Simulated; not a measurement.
# Absorption coefficient of MgS

Niningerite (MgS), space group Fm3̄m (No. 225), a = 5.203 Å. The program computed the response with PBE, for independent particles, on a mesh of 12 × 12 × 12 k-points, with Gaussian lines of 0.25 eV full width. The curve follows from the dielectric function.

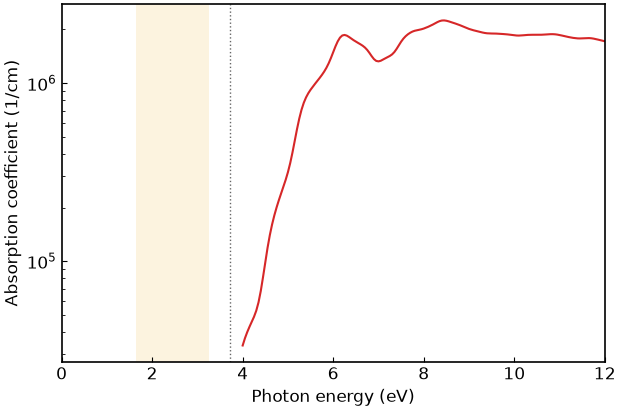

The dotted line marks the smallest vertical gap on the mesh, 3.72 eV. The absorption curve is drawn from 4.0 eV on, since nearer the gap the width of the lines shapes it. At 5.0 eV the coefficient is 320000 per cm, so the intensity falls to 1/e within 31.6 nm. Visible light is shaded.

Small bumps, above all near the onset, can be left over from the k-mesh. Excitons are missing, so measured absorption is stronger near its onset. Local fields are left out too. The smallest gap of all, 3.00 eV on the mesh, is indirect; the weak absorption that sets in there needs phonons and is missing here. PBE as a rule gives too small gaps, so direct absorption probably starts at a higher energy in the real crystal.

Cost of the run (SCF and optical response, PBE, MgS, 2 atoms, k-mesh 7×7×7, cutoff 420 eV, dense mesh 12×12×12): 4.2 s of wall time on 4 threads of Arm Neoverse V1, shared host.
